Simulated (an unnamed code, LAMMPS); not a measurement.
**What do other settings change for amorphous carbon (96 atoms)?**

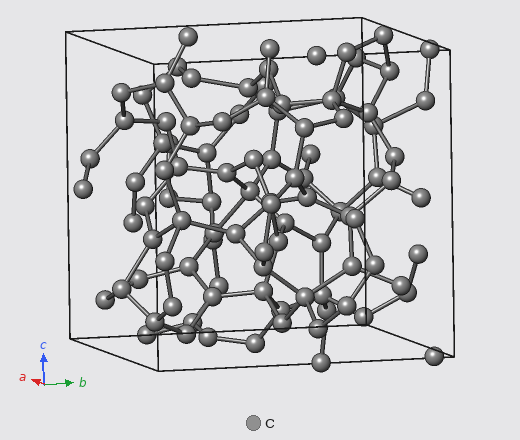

The cell (carbon grey). Bonds to atoms that aren't drawn are left out. Some periodic images of atoms are drawn too.

Density of this cell: 2.69 g/cm³. The cell holds 96 atoms: 96 C. Cell: a = 8.925 Å, b = 8.925 Å, c = 8.925 Å, α = 90.0°, β = 90.0°, γ = 90.0°. 96 atoms (96 C) placed at random at 2.69 g/cm³, melted at 6000 K for 10 ps at fixed volume with the Tersoff potential (Tersoff, Phys. Rev. B 39, 5566 (1989)). Quenched from 6000 K to 700 K at 200 K/ps and fixed volume, held 5 ps.

Geometry: as built.

Reference run: Kohn-Sham DFT, PBE, PAW (set soft_2), plane waves (unnamed code), cutoff 420 eV, k-mesh 2×2×2, fermi-dirac smearing of 0.025 eV.

- r.m.s. force component: 1.862 eV/Å
- pressure: -1.815 GPa
- spacing of highest filled and lowest empty level: 0.0121 eV
- SCF cycles: 10
- time: 68 s on 4 threads of Arm Neoverse V2, shared host

**Question.** The same geometry is run again with each of these changes. How far do the results move, and how long does each run take?
- functional revPBE
- Γ point alone
- cutoff 350 eV
- support functions low
- dispersion D3(BJ)+ATM
- cutoff 200 eV
- own harder PAW set (820 eV)
- support functions high
- crystal.symmetry.detect = false

Differences are against the plane-wave reference (Kohn-Sham DFT, PBE, PAW (set soft_2), plane waves), whose r.m.s. force component is 1.86 eV/Å. Energies are set beside the reference only for runs with its functional, potentials and electron count. The program adds a Pulay correction for the finite basis to its stress, so pressure follows the cutoff otherwise than in a code without one. Times are for 4 threads of Arm Neoverse V2, shared host. The reference's time includes the DOS, ELF and grids, which some other runs skip.

```tsv
run	Δ force, r.m.s. (meV/Å)	share of r.m.s. force (%)	Δ energy (meV/atom)	Δ pressure (GPa)	cycles	time	host memory (GiB)
reference	-	-	-	-	10	68 s	4.5
functional revPBE	26.6	1.43	-	3.50	10	61 s	4.5
Γ point alone	192	10.3	-2.78	-0.0626	9	6.9 s	0.89
cutoff 350 eV	14.9	0.799	26.6	-0.132	10	48 s	3.6
support functions low	1.11	0.0594	-3.63	-0.0158	13	2.2 min	1.9
dispersion D3(BJ)+ATM	61.2	3.29	-	-0.752	10	63 s	4.5
cutoff 200 eV	385	20.7	1625	23.5	10	25 s	1.9
own harder PAW set (820 eV)	1.93	0.104	-	-0.0245	12	2.8 min	6.3
support functions high	0.943	0.0507	-3.64	-0.0223	18	4.9 min	3.3
crystal.symmetry.detect = false	0.001	0	-	0	10	60 s	4.5
```

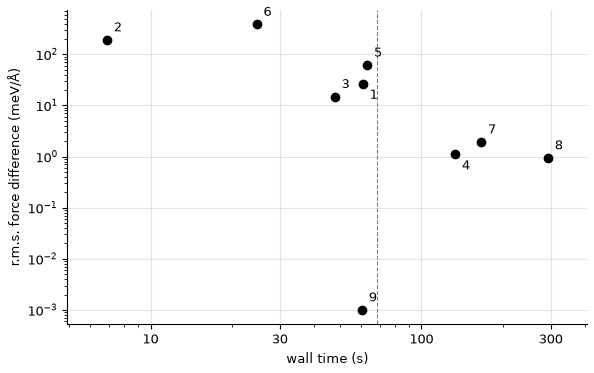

Force difference from the reference against wall time; the dashed line marks the reference's time. Points: 1 functional revPBE; 2 Γ point alone; 3 cutoff 350 eV; 4 support functions low; 5 dispersion D3(BJ)+ATM; 6 cutoff 200 eV; 7 own harder PAW set (820 eV); 8 support functions high; 9 crystal.symmetry.detect = false.

Among the changes of functional, dispersion, potentials or spin set against this reference, dispersion D3(BJ)+ATM moves the forces most, by 61 meV/Å r.m.s. (3.3 %). Among numerical settings the force difference runs from 0.001 meV/Å (crystal.symmetry.detect = false) to 385 meV/Å (cutoff 200 eV). At 96 atoms the fastest of the runs at a preset level, support functions low, takes roughly 1.9 times the time of plane waves (whose run also made extra analyses, so the like-for-like ratio is larger), in 13 SCF cycles against 10. Differences between support functions and plane waves include what basis error the plane-wave run still has. 

[Logs are printed without paths, hosts, clocks, repeated set-up lines and the standing remarks that a program may print on its own settings, such as how far it seeks lower states.]

[Hosts, paths, dates, database ids (printed as entryN), source tags and the programs' standing remarks are cut or masked in the printed files.]
